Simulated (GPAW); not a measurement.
# Mg K ELNES/XANES of MgSe (F-43m) from DFT, part 2 of 3

Aim: the near-edge shape at the Mg K edge of MgSe (F-43m), and what the core hole does to it.

GPAW 26.7.0; X-ray absorption from dipole matrix elements to empty bands, plane-wave PAW LDA.

So far. Step 2 (Ground state of the crystal): The mesh shows a gap of 2.41 eV, so the hole is first treated in a charged cell, without the excited electron. Step 3 (Spectrum without a core hole, Mg atom 2): Main maxima below 24 eV (height): 2.0 eV (0.74), 5.0 eV (2.50), 11.3 eV (1.94), 16.4 eV (1.68) and 23.0 eV (1.12). A K edge sees empty p states on the absorber.

## 5. Spectrum with FCH, Mg atom 2

The holes are 7.3 Å apart. In GPAW the data set carries the hole's charge, so charge=0 means a charged cell and charge=-1 a neutral one. The excited electron is left out and a uniform background balances the charge. After the field has converged, empty bands are computed with the density fixed and the dipole matrix elements are summed.

The input, xas.py:

```python
import numpy as np
from ase import Atoms
from ase.parallel import parprint, paropen
from gpaw import GPAW, PW, FermiDirac, Mixer, MixerDif, setup_paths
from gpaw.test import gen
setup_paths.insert(0, '.')
gen('Mg', name='fch1s', xcname='LDA', corehole=(1, 0, 1), write_xml=True)
from gpaw.mpi import world
world.barrier()

atoms = Atoms('Se6Mg6',
    cell=[[-5.93785539, -2.96892769, -2.96892769],
     [5.93785539, -2.96892769, -2.96892769],
     [-2.96892769, -5.93785539, 2.96892769]],
    scaled_positions=[[0.875, 0.625, 0],
     [0.375, 0.125, 0],
     [0.20833333, 0.625, 0.33333333],
     [0.70833333, 0.125, 0.33333333],
     [0.54166667, 0.625, 0.66666667],
     [0.04166667, 0.125, 0.66666667],
     [0, 0, 0],
     [0.5, 0.5, 0],
     [0.33333333, 0, 0.33333333],
     [0.83333333, 0.5, 0.33333333],
     [0.66666667, 0, 0.66666667],
     [0.16666667, 0.5, 0.66666667]],
    pbc=True)
atoms.calc = calc = GPAW(legacy_gpaw=True, mode=PW(430), xc='LDA', setups={6: 'fch1s'},
    kpts={'size': (2, 2, 2), 'gamma': True}, occupations=FermiDirac(0.02),
    charge=0, mixer=Mixer(0.1, 5, 50), maxiter=150,
    convergence={'density': 0.0001}, txt='scf.txt')
energy = atoms.get_potential_energy() + calc.get_reference_energy()
ef = calc.get_fermi_level()
out = dict(energy=energy, fermi=ef, forces=atoms.get_forces().tolist())
parprint(f'all-electron energy {energy:.4f} eV, Fermi level {ef:.4f} eV')
ev = np.array([[calc.get_eigenvalues(k, s) for k in range(len(calc.get_ibz_k_points()))] for s in range(calc.get_number_of_spins())])
out['homo'], out['lumo'], out['counts'] = ev[ev < ef].max(), ev[ev > ef].min(), sorted(set((ev < ef).sum((0, 2)).tolist()))
out['filled'] = (ev[:, 0] < ef).sum(1).tolist()

from ase.units import Ha
from gpaw.xas import dipole_matrix_elements
nb = int(calc.get_number_of_electrons() / 2) + 189
top, nb = nb, nb + 8 + nb // 12
nscf = calc.fixed_density(kpts={'size': (3, 2, 3), 'gamma': True}, nbands=nb,
    convergence={'bands': top, 'eigenstates': 1e-5}, maxiter=60, txt='nscf.txt')
cell = atoms.cell.array
ops = [cell.T @ U.T @ np.linalg.inv(cell.T) for U in nscf.wfs.kd.symmetry.op_scc]
filled = [48]  # bands filled in the ground state, by spin
E = np.arange(-6, 34, 0.1)
fwhm = np.interp(E, [4, 25], [0.9, 3.5])
Y, X, zero, highest = 0, 0, 1e9, 1e9
for spin in range(nscf.get_number_of_spins()):
    wfs = nscf.wfs
    A = dipole_matrix_elements(wfs.setups[6])
    eps = np.zeros((wfs.kd.nibzkpts, nb))
    d = np.zeros((3, A.shape[1], wfs.kd.nibzkpts, nb), complex)
    for kpt in wfs.kpt_u:
        if kpt.s == spin and 6 in kpt.P_ani:
            eps[kpt.k] = kpt.eps_n * Ha
            d[:, :, kpt.k] = (kpt.weight * wfs.nspins / 2) ** 0.5 * np.inner(A, kpt.P_ani[6])
    world.sum(eps)
    world.sum(d)
    T = np.einsum('amkn,bmkn->abkn', d, d.conj()).real
    T = sum(np.einsum('ai,ijkn,bj->abkn', R, T, R) for R in ops) / len(ops)
    empty = np.ones_like(eps, bool) & (np.arange(nb) >= filled[spin])
    zero, highest = min(zero, eps[empty].min()), min(highest, eps[:, top - 1].min())
    lines = [(eps, T, empty)] if spin == 0 else lines + [(eps, T, empty)]
for eps, T, empty in lines:
    f = np.einsum('aakn->akn', T).reshape(3, -1)
    x = eps.ravel() - zero
    w = np.interp(x, E, fwhm) / 2.35482
    g = np.exp(-0.5 * ((E[:, None] - x) / w) ** 2) / (w * (2 * np.pi) ** 0.5)
    Y = Y + (f * empty.ravel()) @ g.T
    X = X + (f * ~empty.ravel()) @ g.T
out.update(E=E.round(2).tolist(), xas=Y.tolist(), xes=X.tolist(), zero=zero, valid=highest - zero, nk=len(eps), nb=nb)
for i in range(0, len(E), 10):
    parprint(f'{E[i]:7.2f}', *(f'{v:10.3e}' for v in Y[:, i]))
import json
with paropen('out.json', 'w') as f:
    json.dump(out, f)
```

Started as:

```sh
$ OMP_NUM_THREADS=1 mpirun -n 4 gpaw python xas.py
```

Numbers of over 12 decimals in the logs are rounded to 6 here.

The program printed:

```text
Input parameters:
  convergence: {density: 0.0001}
  kpts: {gamma: True,
         size: (2, 2, 2)}
  maxiter: 150
  mixer: {backend: pulay,
          beta: 0.1,
          method: separate,
          nmaxold: 5,
          weight: 50}
  mode: {ecut: 430.0,
         name: pw}
  occupations: {fixmagmom: False,
                name: fermi-dirac,
                width: 0.02}
  setups: {6: fch1s}

Initialize ...

[... PAW data sets ...]

Reference energy: -427350.627987  # eV

Spin-paired calculation

[... convergence settings ...]
Symmetries present (total): 1
  [... symmetry matrices ...]

8 k-points: 2 x 2 x 2 Monkhorst-Pack grid + [1/4,1/4,1/4]
8 k-points in the irreducible part of the Brillouin zone
       k-points in crystal coordinates                weights
   0:     0.00000000    0.00000000    0.00000000          1/8
   1:     0.00000000    0.00000000    0.50000000          1/8
   2:     0.00000000    0.50000000    0.00000000          1/8
   3:     0.00000000    0.50000000    0.50000000          1/8
   4:     0.50000000    0.00000000    0.00000000          1/8
   5:     0.50000000    0.00000000    0.50000000          1/8
   6:     0.50000000    0.50000000    0.00000000          1/8
   7:     0.50000000    0.50000000    0.50000000          1/8

Wave functions: Plane wave expansion
  Cutoff energy: 430.000 eV
  Number of coefficients (min, max): 6334, 6406
  Pulay-stress correction: 0.000000 eV/Ang^3 (de/decut=0.000000)
  Using FFTW library
  Wavefunction extrapolation:
    Improved wavefunction reuse through dual PAW basis

Occupation numbers: Fermi-Dirac:
  width: 0.0200  # eV

Eigensolver
   Davidson(niter=2)

Densities:
  Coarse grid: 35*35*35 grid
  Fine grid: 70*70*70 grid
  Total Charge: 1.000000

Density mixing:
  Method: separate
  Backend: pulay
  Linear mixing parameter: 0.1
  old densities: 5
  Width of damping distribution: 1.1
  Damping of long wavelength oscillations: 50

[... Hamiltonian set-up ...]
Number of atoms: 12
Number of atomic orbitals: 72
Number of bands in calculation: 62
Number of valence electrons: 96
Bands to converge: occupied

... initialized

Initializing position-dependent things.

Density initialized from atomic densities
Creating initial wave functions:
  62 bands from LCAO basis set

                          Mg
                    Se
                 Mg
                      Se
        Mg             Mg
             Se            Se
                        Mg
                  Se
               Mg
                    Se

Atomic positions and initial magnetic moments

Positions:
   0 Se    -1.484464   -4.453392   -4.453392    ( 0.0000,  0.0000,  0.0000)
   1 Se    -1.484464   -1.484464   -1.484464    ( 0.0000,  0.0000,  0.0000)
   2 Se     1.484464   -4.453392   -1.484464    ( 0.0000,  0.0000,  0.0000)
   3 Se    -4.453392   -4.453392   -1.484464    ( 0.0000,  0.0000,  0.0000)
   4 Se    -1.484464   -7.422319   -1.484464    ( 0.0000,  0.0000,  0.0000)
   5 Se    -1.484464   -4.453392    1.484464    ( 0.0000,  0.0000,  0.0000)
   6 Mg     0.000000    0.000000    0.000000    ( 0.0000,  0.0000,  0.0000)
   7 Mg     0.000000   -2.968928   -2.968928    ( 0.0000,  0.0000,  0.0000)
   8 Mg    -2.968928   -2.968928    0.000000    ( 0.0000,  0.0000,  0.0000)
   9 Mg    -2.968928   -5.937855   -2.968928    ( 0.0000,  0.0000,  0.0000)
  10 Mg    -5.937855   -5.937855    0.000000    ( 0.0000,  0.0000,  0.0000)
  11 Mg    -0.000000   -5.937855    0.000000    ( 0.0000,  0.0000,  0.0000)

Unit cell:
           periodic     x           y           z      points  spacing
  1. axis:    yes   -5.937855   -2.968928   -2.968928    35     0.1721
  2. axis:    yes    5.937855   -2.968928   -2.968928    35     0.1959
  3. axis:    yes   -2.968928   -5.937855    2.968928    35     0.1799

  Lengths:   7.272358   7.272358   7.272358
  Angles:   99.594068  60.000000 109.471221

Effective grid spacing dv^(1/3) = 0.1942

iter:   1   -64.536591
iter:   2   -63.490386   -1.01  -1.12
iter:   3   -62.092007   -0.93  -1.20
iter:   4   -62.006300   -1.88  -1.50
iter:   5   -61.991447   -2.23  -1.63
iter:   6   -61.982173c  -2.39  -1.93
iter:   7   -61.961859c  -3.56  -2.28
iter:   8   -61.961939c  -4.27  -2.92
iter:   9   -61.961036c  -4.54  -2.92
iter:  10   -61.961017c  -5.39  -3.47
iter:  11   -61.961003c  -5.71  -3.54
iter:  12   -61.960997c  -6.07  -3.87
iter:  13   -61.960997c  -6.77  -4.05c
iter:  14   -61.960995c  -6.75  -4.11c
iter:  15   -61.960995c  -7.41c -4.61c

Converged after 15 iterations.

Dipole moment: (-2.918610, 8.420220, 8.420220) |e|*Ang

Energy contributions relative to reference atoms: (reference = -427350.627987)

Kinetic:        +28.427887
Potential:      -38.370326
External:        +0.000000
XC:             -51.323649
Entropy (-ST):   -0.000000
Local:           -0.694908
SIC:             +0.000000
--------------------------
Free energy:    -61.960995
Extrapolated:   -61.960995

Showing only first 2 kpts
 Kpt  Band  Eigenvalues  Occupancy
  0    46      1.99280    2.00000
  0    47      2.00058    2.00000
  0    48      3.83856    0.00000
  0    49      5.59593    0.00000

  1    46      1.67069    2.00000
  1    47      1.86487    2.00000
  1    48      4.87679    0.00000
[...]
Fermi level: 2.46486

Gap: 1.838 eV
Transition (v -> c):
  (s=0, k=0, n=47, [0.00, 0.00, 0.00]) -> (s=0, k=0, n=48, [0.00, 0.00, 0.00])
No difference between direct/indirect transitions

Forces in eV/Ang:
  0 Se    0.61154   -0.61498   -0.61498
  1 Se    0.62078    0.59642    0.59642
  2 Se   -0.02888    0.01028    0.03402
  3 Se   -0.57390    0.64534   -0.70348
  4 Se   -0.02888    0.03402    0.01028
  5 Se   -0.57390   -0.70348    0.64534
  6 Mg   -0.05542    0.07923    0.07923
  7 Mg    0.47202   -0.04932   -0.04932
  8 Mg   -0.26742    0.26329    0.25765
  9 Mg    0.04589   -0.39948   -0.11938
 10 Mg   -0.26742    0.25765    0.26329
 11 Mg    0.04589   -0.11938   -0.39948
Scalar-relativistic atomic LDA calculation for Mg (Magnesium, Z=12)
Core hole in 1s state (1s occupation: 1.0)
450 radial gridpoints.
|------------------------------------------------|
|------------------------------------------------|
[... the atom generator's iteration count ...]

Energy contributions:
-------------------------
Kinetic:     +150.936470
XC:           -12.517816
Potential:   -289.511143
-------------------------
Total:       -151.092490

state      eigenvalue         ekin         rmax
-----------------------------------------------
1s^1.0 :   -50.674449    69.724812        0.084
2s^2.0 :    -4.035788    10.031038        0.518
2p^6.0 :    -2.903993     9.772171        0.430
3s^2.0 :    -0.536168     1.258278        2.050
3p^0.0 :    -0.343172     0.932201        2.381
-----------------------------------------------
(units: Bohr and Hartree)

Generating PAW setup
Kinetic energy of the core from tauc = 69.854286
Cutoffs:
rc(s)=2.060
rc(p)=2.050
rc(d)=1.960
rc(vbar)=2.000
rc(comp)=1.950
rc(nct)=2.060

Kinetic energy of the core states: 69.724812
Charge: 1.0
Core electrons: 1.0
Valence electrons: 10.0
Pseudo-core charge: 0.000000
Shape function alpha=2.630
Pseudo-electron charge 2.585279
state    eigenvalue         norm
--------------------------------
2s(2) :    -4.035788     0.092931
3s(2) :    -0.536168     1.052414
2p(6) :    -2.903993     0.049098
3p(0) :    -0.343172     1.000690
*d    :     0.000000
--------------------------------

Diagonalizing with gridspacing h=0.050

state   all-electron     PAW
-------------------------------
2s:      -4.035788    -4.036322
2p:      -2.903993    -2.904657
*d:                   -0.118527
*f:                   -0.020612
-------------------------------
all-electron energy -427412.5890 eV, Fermi level 2.4649 eV
[...]
31.00  6.260e-06  6.449e-06  6.449e-06
  32.00  5.547e-06  6.113e-06  6.113e-06
  33.00  5.100e-06  5.722e-06  5.722e-06
```

Run time: 2.6 min. Hardware: 4 MPI ranks of Arm Neoverse V2, shared host; peak memory 0.4 GiB; 10 min of CPU time.

The Mg K spectrum, Mg atom 2, full core hole (charged cell) (energy from the lowest empty level; intensity scaled to a mean of 1 over the first 20 eV):

| E (eV) | intensity |
| --- | --- |
| -2.0 | 0.00 |
| -0.5 | 0.00 |
| 1.0 | 0.27 |
| 2.5 | 2.26 |
| 4.0 | 2.28 |
| 5.5 | 1.01 |
| 7.0 | 0.95 |
| 8.5 | 0.85 |
| 10.0 | 0.88 |
| 11.5 | 1.08 |
| 13.0 | 0.78 |
| 14.5 | 0.63 |
| 16.0 | 0.80 |
| 17.5 | 0.85 |
| 19.0 | 0.74 |
| 20.5 | 0.63 |
| 22.0 | 0.62 |
| 23.5 | 0.61 |
| 25.0 | 0.56 |
| 26.5 | 0.56 |
| 28.0 | 0.62 |
| 29.5 | 0.67 |
| 31.0 | 0.67 |

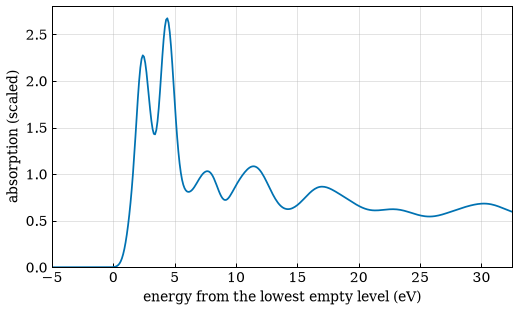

The Mg K edge, Mg atom 2, full core hole (charged cell): main maxima at 2.4, 4.4 and 11.4 eV.

Main maxima below 24 eV (height): 2.4 eV (2.28), 4.4 eV (2.67), 7.7 eV (1.03), 11.4 eV (1.08) and 17.0 eV (0.87). 

The hole costs E(hole) − E(ground) = 1304.66 eV, and the lowest empty level of the hole cell on the spectrum's mesh lies at 3.84 eV, which puts the zero at 1308.50 eV. One term is added: -12.89 eV, since the hole is spin-paired here and a spin-polarised one costs that much less in the free atom (computed apart). The photon energy is then 1295.61 eV. The tabulated edge of the element is 1303 eV. The functional and the charged cell's background leave an error in such absolute values: in the free atom LDA prices this hole 6.5 eV below PBE (computed apart), and PBE is itself good to a few eV.

## 6. Excitation energy, Mg atom 2

With the excited electron kept in the cell the system stays neutral, and the energy difference is an excitation energy by itself. In a small cell that electron takes up a good share of the lowest empty band, or all of one, which shifts the value from the true onset.

Changed against the first core-hole run: core hole to XCH, with the smearing that suits a partly filled band.

The input, scf.py:

```python
import numpy as np
from ase import Atoms
from ase.parallel import parprint, paropen
from gpaw import GPAW, PW, FermiDirac, Mixer, MixerDif, setup_paths
from gpaw.test import gen
setup_paths.insert(0, '.')
gen('Mg', name='fch1s', xcname='LDA', corehole=(1, 0, 1), write_xml=True)
from gpaw.mpi import world
world.barrier()

atoms = Atoms('Se6Mg6',
    cell=[[-5.93785539, -2.96892769, -2.96892769],
     [5.93785539, -2.96892769, -2.96892769],
     [-2.96892769, -5.93785539, 2.96892769]],
    scaled_positions=[[0.875, 0.625, 0],
     [0.375, 0.125, 0],
     [0.20833333, 0.625, 0.33333333],
     [0.70833333, 0.125, 0.33333333],
     [0.54166667, 0.625, 0.66666667],
     [0.04166667, 0.125, 0.66666667],
     [0, 0, 0],
     [0.5, 0.5, 0],
     [0.33333333, 0, 0.33333333],
     [0.83333333, 0.5, 0.33333333],
     [0.66666667, 0, 0.66666667],
     [0.16666667, 0.5, 0.66666667]],
    pbc=True)
atoms.calc = calc = GPAW(legacy_gpaw=True, mode=PW(430), xc='LDA', setups={6: 'fch1s'},
    kpts={'size': (2, 2, 2), 'gamma': True}, occupations=FermiDirac(0.04),
    charge=-1, mixer=Mixer(0.1, 5, 50), maxiter=150,
    convergence={'density': 0.0001}, txt='scf.txt')
energy = atoms.get_potential_energy() + calc.get_reference_energy()
ef = calc.get_fermi_level()
out = dict(energy=energy, fermi=ef, forces=atoms.get_forces().tolist())
parprint(f'all-electron energy {energy:.4f} eV, Fermi level {ef:.4f} eV')
ev = np.array([[calc.get_eigenvalues(k, s) for k in range(len(calc.get_ibz_k_points()))] for s in range(calc.get_number_of_spins())])
out['homo'], out['lumo'], out['counts'] = ev[ev < ef].max(), ev[ev > ef].min(), sorted(set((ev < ef).sum((0, 2)).tolist()))
out['filled'] = (ev[:, 0] < ef).sum(1).tolist()
import json
with paropen('out.json', 'w') as f:
    json.dump(out, f)
```

Started as:

```sh
$ OMP_NUM_THREADS=1 mpirun -n 4 gpaw python scf.py
```

The program printed:

```text
Input parameters:
  charge: -1
  convergence: {density: 0.0001}
  kpts: {gamma: True,
         size: (2, 2, 2)}
  maxiter: 150
  mixer: {backend: pulay,
          beta: 0.1,
          method: separate,
          nmaxold: 5,
          weight: 50}
  mode: {ecut: 430.0,
         name: pw}
  occupations: {fixmagmom: False,
                name: fermi-dirac,
                width: 0.04}
  setups: {6: fch1s}

Initialize ...

[...]
2s(2) :    -4.035788     0.092931
3s(2) :    -0.536168     1.052414
2p(6) :    -2.903993     0.049098
3p(0) :    -0.343172     1.000690
*d    :     0.000000
--------------------------------

Diagonalizing with gridspacing h=0.050

state   all-electron     PAW
-------------------------------
2s:      -4.035788    -4.036322
2p:      -2.903993    -2.904657
*d:                   -0.118527
*f:                   -0.020612
-------------------------------
all-electron energy -427407.9710 eV, Fermi level 4.9051 eV
[key lines of the parts left out:]
Converged after 16 iterations.
Dipole moment: (-2.824694, 8.382083, 8.382083) |e|*Ang
Free energy:    -57.361875
Fermi level: 4.90514
```

Elapsed: 22 s, on 4 MPI ranks; peak memory 0.28 GiB; 89 s of CPU time.

The total-energy difference is 1309.28 eV. With the free-atom term of -12.89 eV for this edge, the photon energy is 1296.39 eV.

(Part 2 of 3 ends here.)

[Banner, clock and machine lines of the logs are left out without a mark of their own.]

[Logs are printed without paths, hosts, clocks, repeated set-up lines and the standing remarks that a program may print on its own settings, such as how far it seeks lower states.]

[Hosts, paths, dates, database ids (printed as entryN), source tags and the programs' standing remarks are cut or masked in the printed files.]

[Lists of maxima count a maximum above −3 eV only where it reaches 4 % of the highest in the window and stands out from its surroundings by 2 % of it (1.5 % where it reaches 55 %); shoulders and weaker maxima are passed over, and of the rest the first, up to two pre-edge ones and the few strongest are named.]
